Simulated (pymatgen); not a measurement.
# Simulated X-ray powder pattern of MnS

MnS is hexagonal, space group P6₃mc (No. 186). The X-ray powder pattern was calculated from the crystal structure from 5° to 90° for Cu Kα₁ radiation (1.5406 Å) (kinematic theory, neutral, spherical atoms, B factors of 1.1 to 1.2 Å²). Lines under 1 % of the strongest are left out.

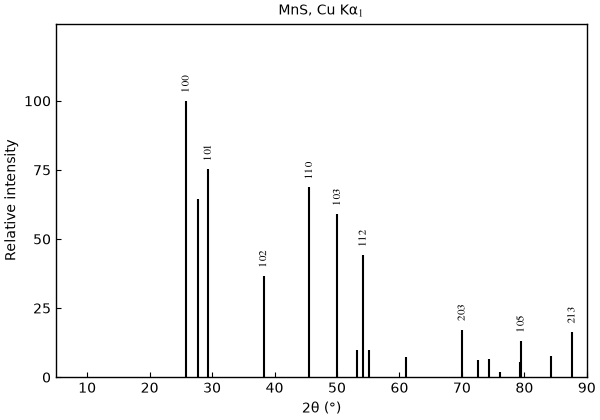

## Read from the plot

1. What d belongs to the highest line, at 2θ = 25.85°?
2. Where would the line at 50.08° stand with Cr Kα radiation (2.291 Å)?
3. (100) stands at 25.85° and (002) at 27.72°. What are a and c of this hexagonal cell?

## Answers

1. d = λ / (2 sin θ) = 1.5406 / (2 × sin 12.925°) = 3.444 Å; the planes are (100).
2. The spacing stays at 1.820 Å, so sin θ = 2.291 / (2 × 1.820) = 0.6294 and 2θ = 78.0°.
3. (100) gives a = d√(4(h² + hk + k²)/3) = 3.443 × 1.155 = 3.98 Å; (002) gives c = 2d = 2 × 3.216 = 6.43 Å.

Run time: 1.4 s on 1 thread of Arm Neoverse V2, shared host (pymatgen, X-ray powder pattern, MnS).
